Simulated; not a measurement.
# LiO: density-of-states calculation

System: LiO (2 atoms in the cell).
Method: DFT r2SCAN, scalar-relativistic, plane waves, PAW, no spin polarisation.

The structure derives from a Materials Project entry. It belongs to a series of runs on one base structure; here: input drawn at random.

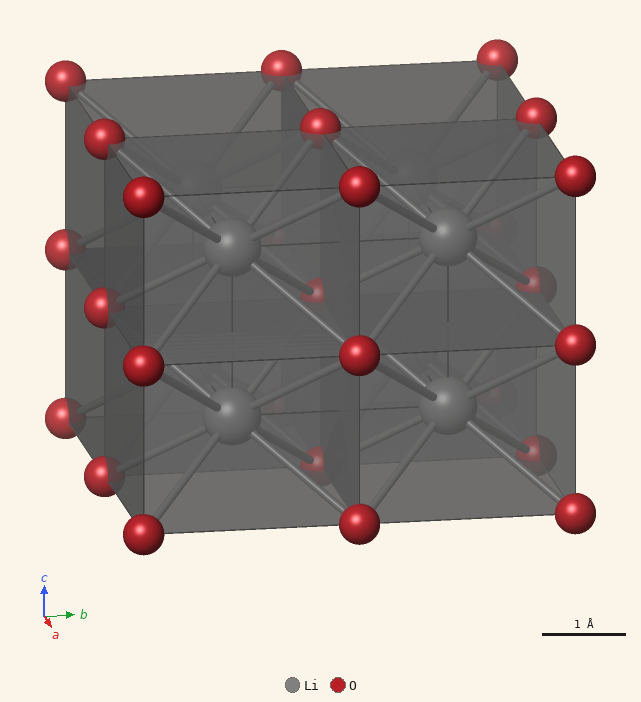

*The input geometry (polyhedral view of the cell of the calculation, seen slightly off an axis; polyhedra are completed across the faces of the cell).*

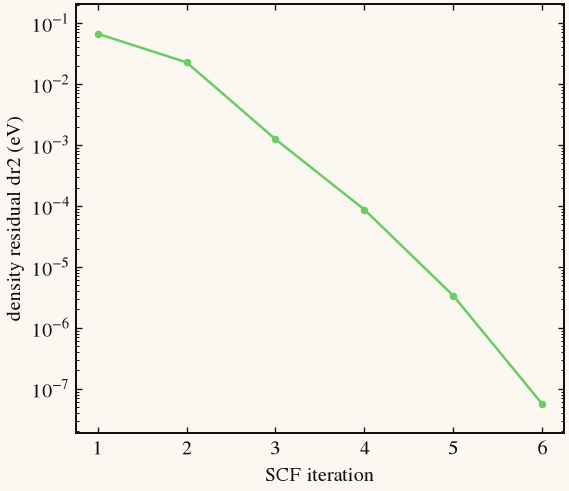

*Convergence of the self-consistent field: density residual dr2 against the SCF iteration.*

The residual falls at every step.

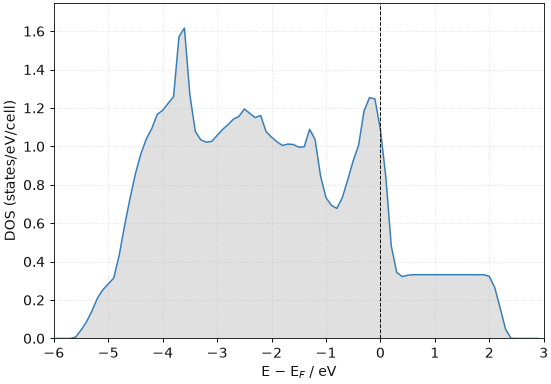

*Density of states, with energies from the Fermi level.*

There are states at the Fermi level: a metal at this level of theory.

These pictures come from the run below.

Input file
```yaml
crystal:
  lattice:
    - [2.671606, 0.0, 0.0]
    - [0.0, 2.671606, 0.0]
    - [0.0, 0.0, 2.131882]
  atoms:
    - { symbol: Li, position: [0.0, 0.0, 0.0] }
    - { symbol: O, position: [0.5, 0.5, 0.5] }
basis:
  ecutwfc: 500
kpoints:
  mp_grid: { grid: [6, 6, 6] }
hamiltonian:
  xc: r2scan
scf:
  occupations: { method: fermi_dirac, width: 0.039 }
output:
  forces: true
  stress: true
  eigenvalues: true
  dos: {}
```

Run as:
```bash
dft run input.yaml --threads 1 --pin off --max-ram 1331MiB --backend cpu --events-out ev --progress --plain --runs-dir out
```

The program's output
```
Engine: dft, x86_64-unknown-linux-gnu
Pseudopotentials: kind: paw
Pseudopotential: Li, paw, valence charge 3, recommended cutoff 500 eV (meta_gga), Li.paw
Pseudopotential: O, paw, valence charge 6, recommended cutoff 500 eV (meta_gga), O.paw
Functional definition: r2SCAN
  parameter k0 = 0.174
  parameter k1 = 0.065
  parameter a1 = 4.9479
  exchange = r2scan_x(k0 = k0, k1 = k1, a1 = a1)
  correlation = r2scan_c
Crystal: 2 atoms, lattice volume = 15.216 Å³
Basis set: ecut = 500 eV, 379 PW (Γ), exchange–correlation on 80×80×64 points (64 copies of the dense FFT grid, shifted against one another)
Bands: 9, of which v1, the nominal top of the filled ones, is band 5 counted from 1 (4 counted from 0)
Symmetry: 16 space group operations
Space group: P4/mmm (ITA 123), of the structure as read, at distance tolerance 2.5e-5 Å
k-points: 40 of 216
Non-local potential: Li, projectors of the file, l = 0: 3, l = 1: 2, l = 2: 1
Non-local potential: O, projectors of the file, l = 0: 2, l = 1: 2, l = 2: 1
PAW form: soft (Blöchl's): semilocal exchange-correlation on the pseudo side does not see the compensation charge
PAW frozen core: O, regenerated for the run's functional (the file was generated under x = pbe(κ = 0.804, μ = 0.2195149727645171), c = pbe(β = 0.06672455060314922))
PAW one-centre angular grid: Li, 302 points (default); XC on 327 of its mesh's 2665 points in the sphere
PAW one-centre angular grid: O, 302 points (default); XC on 160 Gauss nodes
Initial density: superposition of atomic densities (neutral atoms: chi_scale 0, normalization atom), corrected by the library's trained network
Initial wavefunctions: pseudopotential atomic-orbital guess
Functional: x = r2scan, c = r2scan; τ floored in thin density (d = 2e-4 eV/Å³)
SCF iter   1: F=—  HF=-773.108414 eV  |F-HF|=—  |Δ(HF+E_count)|=         —  Δρ=4.12e-2  dr2=6.66e-2  dr2_τ=3.46e-2  ethr=1.77e-3  ⟨swp⟩=5.5  Hψ=2255  notcnv=0
preconditioner: auto → none  [metal: Δε(μ)=0.035 eV  Ē_g=21.614 eV  σ=0.039 eV  W_gap=0.22  n_scr=4 (ndim 8)  ℏωp=25.2 eV  f_vac=0.000  D(μ)=1.39/eV (n_scr^D=18)  sad-step TF]
SCF iter   2: F=—  HF=-773.153578 eV  |F-HF|=—  |Δ(HF+E_count)|=   4.52e-2  Δρ=2.27e-2  dr2=2.26e-2  dr2_τ=1.10e-3  ethr=7.41e-4  ⟨swp⟩=2.0  Hψ=843  notcnv=0  defer=10
SCF iter   3: F=—  HF=-773.149755 eV  |F-HF|=—  |Δ(HF+E_count)|=   3.82e-3  Δρ=5.13e-3  dr2=1.24e-3  dr2_τ=1.12e-4  ethr=2.51e-4  ⟨swp⟩=2.8  Hψ=622  notcnv=0  defer=10
SCF iter   4: F=—  HF=-773.149744 eV  |F-HF|=—  |Δ(HF+E_count)|=   1.10e-5  Δρ=1.64e-3  dr2=8.69e-5  dr2_τ=1.02e-5  ethr=1.37e-5  ⟨swp⟩=2.2  Hψ=596  notcnv=0  defer=10
SCF iter   5: F=—  HF=-773.149780 eV  |F-HF|=—  |Δ(HF+E_count)|=   3.61e-5  Δρ=1.77e-4  dr2=3.37e-6  dr2_τ=2.74e-7  ethr=9.65e-7  ⟨swp⟩=2.2  Hψ=473  notcnv=0  defer=10
SCF iter   6: F=-773.149781 eV  HF=-773.149781 eV  |F-HF|=1.18e-8  |Δ(HF+E_count)|=   6.33e-7  Δρ=2.98e-5  dr2=5.65e-8  dr2_τ=3.93e-9  ethr=1.11e-9  ⟨swp⟩=3.4  Hψ=1330  notcnv=0
SCF 1 converged in 6 iterations: F = -773.149781 eV  dr2 = 5.65e-8
  greatest PAW one-centre occupation: 0.999 electrons in one spin orbital (limit 2), on the Li atom at site 0 (counted from 0), in its partial waves of l = 0
SCF converged after 6 iterations
Free energy (F): -773.149781 eV
Harris-Foulkes:  -773.149781 eV  (|F-HF|=1.18e-8)
Internal energy: -773.142354 eV  (E = F + TS)
E sigma→0 (E₀):  -773.146067 eV
Entropy (-TS):   -0.007427 eV (-3.713 meV/atom)
Fermi energy:    4.322429 eV
--- Per-component energies (eV) ---
  E_band       = -100.052604
  E_kinetic    = 195.709958
  E_local      = -386.645003  (includes V_loc(G=0)·N_el)
  E_nonlocal   = 14.696874
  E_hartree    = 120.201165
  E_xc         = -83.620762
  E_vxc        = -120.708612  (∫ρ·V_xc dr)
  E_paw        = -180.762006  (= ΣΔE_a)
  E_vpaw       = -51.501105  (= ΣTr[D̂ρ^β])
  E_aug_tail   = 0.000861  (compensation charges beyond the density's cutoff)
  E_vtau       = 7.995738  (kinetic-family band-sum trace: ∫τ·v_τ [+ j·A + Jᵃ·Aᵃ] dr)
  E_ewald      = -452.691499
  E_core_change = -0.031941  (= ΣΔE_core)
  E_smearing   = -0.007427  (= −TS)
  E_closure    = 0.000000  (closes the sum)
  Σ components = -773.149781   (vs F -773.149781, Δ=0.00e0)
--- Forces (eV/Å), atoms counted from 1 ---
  atom   1  Li     0.00000000    -0.00000000     0.00000000
  atom   2  O      0.00000000    -0.00000000     0.00000000
  max |Σ_I F_I| component: 1.10e-29 eV/Å
--- Stress (GPa, compression-positive) ---
        0.391587       0.000000       0.000000
        0.000000       0.391587       0.000000
        0.000000       0.000000     -15.165343
  P = ⅓ Tr σ = -4.7941 GPa (-47.941 kbar)
--- Band table (eV; the first three rows and the last of 40) ---
  k-point 0: bands = ["-40.9388", "-15.2471", "2.7561", "2.7561", "6.2978", "13.6107", "19.9428", "24.4814", "24.4814"]
  k-point 1: bands = ["-40.8890", "-14.7593", "3.1195", "3.1195", "4.1786", "13.8224", "20.8781", "24.5545", "24.5545"]
  k-point 2: bands = ["-40.7888", "-13.5664", "0.4887", "3.9221", "3.9221", "13.8766", "22.8313", "23.6753", "24.3167"]
  k-point 39: bands = ["-40.6926", "-11.5406", "-0.0939", "2.2813", "2.2813", "14.2004", "15.5850", "15.5850", "29.7223"]
```

Results in brief

| quantity | value |
| --- | --- |
| outcome | converged |
| space group (tolerance 0.01 Å) | P4/mmm (123) |
| electrons treated | 9 |
| free energy | −773.1498 eV |
| Fermi energy | 4.322 eV |
| gap on the k-point mesh | none (metallic) |
| pressure | −4.79 GPa |
| largest force (length of the vector) | under 0.001 eV/Å |
| hardware | 1 thread of an x86-64 CPU, shared host |
| wall time | 4.2 s |
| peak memory | 0.29 GiB |

Notes

The k-point mesh is coarse (a preliminary or cheap run), so energies and forces are approximate. The cell holds an odd number of electrons but the run has no spin polarisation, so it comes out as a metal.
